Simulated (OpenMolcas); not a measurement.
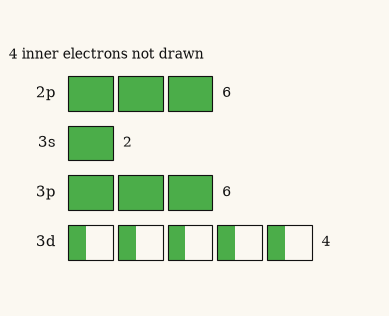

The outer shells of the leading configuration of the lowest level: a box for each of the 2l + 1 orbitals, shaded by the share of the shell that is filled, with the electron count at the right.

**Run report: Mn³⁺, multiconfigurational calculation (part 1 of 2)**

System: Mn³⁺, among 6 point charges of −2.2 e at 1.89 Å, trigonal prism (D3h), axial distortion 1.06, whose field is part of the energies.
Method: state-averaged CASSCF, active space 4 electrons in the shell 3d, basis ANO-RCC-VDZP, DKH2 scalar Hamiltonian, spin-orbit coupling by RASSI with atomic mean-field integrals (OpenMolcas).

The input:
```
&GATEWAY
Coord
1

Mn 0.0 0.0 0.0
Basis=ANO-RCC-VDZP
Group=NoSym
NoMove
AngMom=0.0 0.0 0.0
AMFI
XField
6 Angstrom 0
1.490274 0.000000 1.162404 -2.200000
-0.745137 1.290615 1.162404 -2.200000
-0.745137 -1.290615 1.162404 -2.200000
1.490274 0.000000 -1.162404 -2.200000
-0.745137 1.290615 -1.162404 -2.200000
-0.745137 -1.290615 -1.162404 -2.200000
&SEWARD
&RASSCF
FileOrb=start.orb
Symmetry=1
Spin=5
nActEl=4 0 0
Inactive=9
Ras2=5
CIRoot=5 5 1
SDav=5
CIMx=300
Iter=120 100
PrWF=0.3
OrbListing=Nothing
MaxOrb=0
>>> COPY $Project.JobIph JOB001
&RASSCF
FileOrb=start.orb
Symmetry=1
Spin=3
nActEl=4 0 0
Inactive=9
Ras2=5
CIRoot=45 45 1
SDav=45
CIMx=300
Iter=120 100
PrWF=0.3
OrbListing=Nothing
MaxOrb=0
>>> COPY $Project.JobIph JOB002
&RASSCF
FileOrb=start.orb
Symmetry=1
Spin=1
nActEl=4 0 0
Inactive=9
Ras2=5
CIRoot=50 50 1
SDav=50
CIMx=300
Iter=120 100
PrWF=0.3
OrbListing=Nothing
MaxOrb=0
>>> COPY $Project.JobIph JOB003
&RASSI
NrOfJobIphs=3 5 45 50
1 2 3 4 5
1 2 3 4 5 6 7 8 9 10 11 12 13 14 15 16 17 18 19 20 21 22 23 24 25 26 27
28 29 30 31 32 33 34 35 36 37 38 39 40 41 42 43 44 45
1 2 3 4 5 6 7 8 9 10 11 12 13 14 15 16 17 18 19 20 21 22 23 24 25 26 27
28 29 30 31 32 33 34 35 36 37 38 39 40 41 42 43 44 45 46 47 48 49 50
IphNames
JOB001
JOB002
JOB003
EJob
SpinOrbit
DIPRint=1.0
SOCoupling=1000.0
Subsets=2
Property=9
'ANGMOM' 1 'ANGMOM' 2 'ANGMOM' 3 'MLTPL  1' 1 'MLTPL  1' 2 'MLTPL  1' 3
'AMFI' 1 'AMFI' 2 'AMFI' 3
SOProperty=3
'ANGMOM' 1 'ANGMOM' 2 'ANGMOM' 3
```

The file start.orb holds starting orbitals from an earlier step. A driver script formed the levels outside the program, from RASSI's spin-orbit matrix and the active-space energies, averaged over the components of each term or state.

Hardware: 1 CPU thread, shared host.

Launched with:
```bash
OMP_NUM_THREADS=1 MOLCAS_MEM=1689 MOLCAS_PROJECT=a pymolcas a.inp > a.log  # once for each step of the input, in one work folder
```

Log (extracts):
```
--- SEWARD ---
Basis set label: MN.ANO-RCC...5S4P2D1F.

      Electronic valence basis set:
      ------------------
      Associated Effective Charge  25.000000 au
      Associated Actual Charge     25.000000 au
      Nuclear Model: Point charge

      Shell  nPrim  nBasis  Cartesian Spherical Contaminant
         s      21       5        X
         p      15       4        X
         d      10       2                 X
         f       6       1                 X
                  Relativistic Douglas-Kroll-Hess integrals:
                    - DKH order of Hamiltonian: 2
                    - DKH order of Properties : 0
                  Atomic mean-field integrals
--- RASSCF ---
Wave function specifications:
      -----------------------------

      Number of closed shell electrons          18
      Number of electrons in active shells       4
      Max number of holes in RAS1 space          0
      Max nr of electrons in RAS3 space          0
      Number of inactive orbitals                9
      Number of active orbitals                  5
      Number of secondary orbitals              20
      Spin quantum number                      2.0
      State symmetry                             1
Orbital specifications:
      -----------------------

      Symmetry species                           1
                                                 a
      Frozen orbitals                            0
      Inactive orbitals                          9
      Active orbitals                            5
      RAS1 orbitals                              0
      RAS2 orbitals                              5
      RAS3 orbitals                              0
      Secondary orbitals                        20
      Deleted orbitals                           0
      Number of basis functions                 34
      Number of CSFs                             5
      Number of root(s) required                 5
      Iter CI   SX   CI       RASSCF       Energy    max ROT     max BLB   max BLB  Level Ln srch  Step   QN
          iter iter root      energy       change     param      element    value   shift minimum  type update
 Nr of preliminary CI iterations:   1
      Total energies have been shifted. Add                -1000.00 au
        1   1    8    0  -166.32149426    0.00E+00  -1.57E-01*   9  22 1 -3.42E-01*  0.31   0.00    SX    NO
        2   1    9    0  -166.48481191   -1.63E-01* -2.89E-02    8  21 1  1.84E-01*  0.55   0.00    SX    NO
        3   1    8    0  -166.49730819   -1.25E-02*  1.24E-02    9  22 1 -2.56E-02*  0.48   0.00    SX    NO
        4   1    8    0  -166.49818813   -8.80E-04* -2.68E-03    8  21 1  1.29E-02*  0.50   0.00    SX    NO
        5   1    8    0  -166.49826707   -7.89E-05*  8.25E-04    9  22 1 -2.58E-03*  0.49   0.85    QN   YES
        6   1    7    0  -166.49827473   -7.66E-06* -5.30E-04    8  10 1 -2.54E-04*  0.49   1.22    QN   YES
        7   1    6    0  -166.49827530   -5.64E-07*  1.63E-04    8  10 1 -5.76E-05   0.50   1.12    QN   YES
        8   1    6    0  -166.49827532   -2.17E-08*  5.15E-05   13  26 1 -1.47E-05   0.50   1.21    QN   YES
        9   1    5    0  -166.49827532   -1.58E-09  -9.61E-06    9  22 1 -3.06E-06   0.50   1.15    QN   YES
      Convergence after  9 iterations
       10   1    5    0  -166.49827532   -7.96E-11  -9.61E-06   10  21 1 -7.11E-07   0.50   1.15    QN   YES
      Natural orbitals and occupation numbers for root  1
      sym 1:   1.000000   1.000000   1.000000  -0.000000   1.000000
      Natural orbitals and occupation numbers for root  2
      sym 1:   1.000000   0.000000   1.000000   1.000000   1.000000
      Natural orbitals and occupation numbers for root  3
      sym 1:   1.000000   1.000000   0.000000   1.000000   1.000000
::    RASSCF root number  1 Total energy:  -1166.50951723
::    RASSCF root number  2 Total energy:  -1166.50951723
::    RASSCF root number  3 Total energy:  -1166.49608643
::    RASSCF root number  4 Total energy:  -1166.48812786
::    RASSCF root number  5 Total energy:  -1166.48812786
--- RASSCF ---
Wave function specifications:
      -----------------------------

      Number of closed shell electrons          18
      Number of electrons in active shells       4
      Max number of holes in RAS1 space          0
      Max nr of electrons in RAS3 space          0
      Number of inactive orbitals                9
      Number of active orbitals                  5
      Number of secondary orbitals              20
      Spin quantum number                      1.0
      State symmetry                             1
Orbital specifications:
      -----------------------

      Symmetry species                           1
                                                 a
      Frozen orbitals                            0
      Inactive orbitals                          9
      Active orbitals                            5
      RAS1 orbitals                              0
      RAS2 orbitals                              5
      RAS3 orbitals                              0
      Secondary orbitals                        20
      Deleted orbitals                           0
      Number of basis functions                 34
      Number of CSFs                            45
      Number of root(s) required                45
      Iter CI   SX   CI       RASSCF       Energy    max ROT     max BLB   max BLB  Level Ln srch  Step   QN
          iter iter root      energy       change     param      element    value   shift minimum  type update
 Nr of preliminary CI iterations:   1
      Total energies have been shifted. Add                -1000.00 au
        1   1    8    0  -166.33528780    0.00E+00  -1.42E-02   13  26 1 -1.84E-02*  0.49   0.00    SX    NO
        2   1    8    0  -166.33656017   -1.27E-03*  1.53E-03    7  21 1 -1.69E-02*  0.47   0.00    SX    NO
        3   1    7    0  -166.33666654   -1.06E-04*  1.29E-03   14  27 1 -1.54E-03*  0.47   0.00    SX    NO
        4   1    7    0  -166.33667639   -9.85E-06*  2.40E-04    7  21 1 -1.43E-03*  0.47   0.00    SX    NO
        5   1    7    0  -166.33667739   -9.99E-07*  1.68E-04   14  27 1 -1.48E-04*  0.47   1.02    QN   YES
        6   1    6    0  -166.33667752   -1.27E-07*  6.70E-05    9  22 1  3.68E-05   0.47   1.18    QN   YES
        7   1    5    0  -166.33667753   -5.99E-09  -3.36E-05    9  22 1  9.59E-06   0.47   1.20    QN   YES
      Convergence after  7 iterations
        8   1    5    0  -166.33667753   -7.24E-10  -3.36E-05   12  16 1  2.86E-06   0.47   1.20    QN   YES
      Natural orbitals and occupation numbers for root  1
      sym 1:   0.957334   0.113693   1.857945   0.113693   0.957334
      Natural orbitals and occupation numbers for root  2
      sym 1:   1.005015   0.499979   1.000056   0.500023   0.994927
      Natural orbitals and occupation numbers for root  3
      sym 1:   1.000056   0.500023   0.994927   0.499979   1.005015
::    RASSCF root number  1 Total energy:  -1166.40982007
::    RASSCF root number  2 Total energy:  -1166.40529888
::    RASSCF root number  3 Total energy:  -1166.40529888
::    RASSCF root number  4 Total energy:  -1166.39971552
::    RASSCF root number  5 Total energy:  -1166.39971552
::    RASSCF root number  6 Total energy:  -1166.39819312
::    RASSCF root number  7 Total energy:  -1166.39819312
::    RASSCF root number  8 Total energy:  -1166.39645313
::    RASSCF root number  9 Total energy:  -1166.39640610
::    RASSCF root number 10 Total energy:  -1166.39045650
::    RASSCF root number 11 Total energy:  -1166.39045650
::    RASSCF root number 12 Total energy:  -1166.38811970
::    RASSCF root number 13 Total energy:  -1166.38811970
::    RASSCF root number 14 Total energy:  -1166.38102355
::    RASSCF root number 15 Total energy:  -1166.38102354
::    RASSCF root number 16 Total energy:  -1166.37809829
::    RASSCF root number 17 Total energy:  -1166.37805780
::    RASSCF root number 18 Total energy:  -1166.37629800
::    RASSCF root number 19 Total energy:  -1166.37629800
::    RASSCF root number 20 Total energy:  -1166.37504622
::    RASSCF root number 21 Total energy:  -1166.37424719
::    RASSCF root number 22 Total energy:  -1166.36279265
::    RASSCF root number 23 Total energy:  -1166.36276728
::    RASSCF root number 24 Total energy:  -1166.36248380
::    RASSCF root number 25 Total energy:  -1166.36248380
::    RASSCF root number 26 Total energy:  -1166.35952814
::    RASSCF root number 27 Total energy:  -1166.35594547
::    RASSCF root number 28 Total energy:  -1166.35594547
::    RASSCF root number 29 Total energy:  -1166.35009854
::    RASSCF root number 30 Total energy:  -1166.35009854
--- RASSCF ---
Wave function specifications:
      -----------------------------

      Number of closed shell electrons          18
      Number of electrons in active shells       4
      Max number of holes in RAS1 space          0
      Max nr of electrons in RAS3 space          0
      Number of inactive orbitals                9
      Number of active orbitals                  5
      Number of secondary orbitals              20
      Spin quantum number                      0.0
      State symmetry                             1
Orbital specifications:
      -----------------------

      Symmetry species                           1
                                                 a
      Frozen orbitals                            0
      Inactive orbitals                          9
      Active orbitals                            5
      RAS1 orbitals                              0
      RAS2 orbitals                              5
      RAS3 orbitals                              0
      Secondary orbitals                        20
      Deleted orbitals                           0
      Number of basis functions                 34
      Number of CSFs                            50
      Number of root(s) required                50
      Iter CI   SX   CI       RASSCF       Energy    max ROT     max BLB   max BLB  Level Ln srch  Step   QN
          iter iter root      energy       change     param      element    value   shift minimum  type update
 Nr of preliminary CI iterations:   1
      Total energies have been shifted. Add                -1000.00 au
        1   1    7    0  -166.25657760    0.00E+00  -5.79E-03   10  23 1 -7.07E-03*  0.47   0.00    SX    NO
        2   1    8    0  -166.25689845   -3.21E-04* -7.87E-04    7  21 1 -8.69E-03*  0.46   0.00    SX    NO
        3   1    7    0  -166.25692648   -2.80E-05*  5.39E-04    4  20 1 -7.63E-04*  0.46   0.00    SX    NO
        4   1    7    0  -166.25692929   -2.81E-06* -2.36E-04    7  21 1 -7.72E-04*  0.46   0.00    SX    NO
        5   1    6    0  -166.25692963   -3.47E-07* -2.14E-04    4  20 1 -7.32E-05   0.46   1.07    QN   YES
        6   1    6    0  -166.25692971   -7.36E-08* -1.66E-04    9  22 1  6.19E-05   0.46   1.41    QN   YES
        7   1    6    0  -166.25692972   -1.51E-08* -7.64E-05    9  22 1  2.23E-05   0.46   1.29    QN   YES
        8   1    5    0  -166.25692972   -2.89E-09   2.34E-05    9  19 1 -5.20E-06   0.46   1.37    QN   YES
      Convergence after  8 iterations
        9   1    5    0  -166.25692972   -4.60E-10   2.34E-05    8  20 1 -1.79E-06   0.46   1.37    QN   YES
      Natural orbitals and occupation numbers for root  1
      sym 1:   0.999871   0.067544   1.866185   0.066513   0.999887
      Natural orbitals and occupation numbers for root  2
      sym 1:   0.999901   0.066513   1.866185   0.067544   0.999857
      Natural orbitals and occupation numbers for root  3
      sym 1:   0.998146   0.136119   1.731469   0.136119   0.998146
::    RASSCF root number  1 Total energy:  -1166.36262835
::    RASSCF root number  2 Total energy:  -1166.36262835
::    RASSCF root number  3 Total energy:  -1166.35289134
::    RASSCF root number  4 Total energy:  -1166.35202860
::    RASSCF root number  5 Total energy:  -1166.35202860
::    RASSCF root number  6 Total energy:  -1166.34947455
::    RASSCF root number  7 Total energy:  -1166.34918809
::    RASSCF root number  8 Total energy:  -1166.34210814
::    RASSCF root number  9 Total energy:  -1166.34210814
::    RASSCF root number 10 Total energy:  -1166.33915679
::    RASSCF root number 11 Total energy:  -1166.33915679
::    RASSCF root number 12 Total energy:  -1166.33695014
::    RASSCF root number 13 Total energy:  -1166.33694959
::    RASSCF root number 14 Total energy:  -1166.33104860
::    RASSCF root number 15 Total energy:  -1166.33104860
::    RASSCF root number 16 Total energy:  -1166.32692356
::    RASSCF root number 17 Total energy:  -1166.32587906
::    RASSCF root number 18 Total energy:  -1166.32587906
::    RASSCF root number 19 Total energy:  -1166.32524007
::    RASSCF root number 20 Total energy:  -1166.32524007
::    RASSCF root number 21 Total energy:  -1166.31690086
::    RASSCF root number 22 Total energy:  -1166.31661561
::    RASSCF root number 23 Total energy:  -1166.30231353
::    RASSCF root number 24 Total energy:  -1166.29838150
::    RASSCF root number 25 Total energy:  -1166.29838150
::    RASSCF root number 26 Total energy:  -1166.29505524
::    RASSCF root number 27 Total energy:  -1166.29505524
::    RASSCF root number 28 Total energy:  -1166.26974780
::    RASSCF root number 29 Total energy:  -1166.26462894
::    RASSCF root number 30 Total energy:  -1166.26454263
```

(Continued in part 2.) Outcome of the run: converged.

The OpenMolcas run behind this took 21 s of wall time on one thread (processor not recorded).
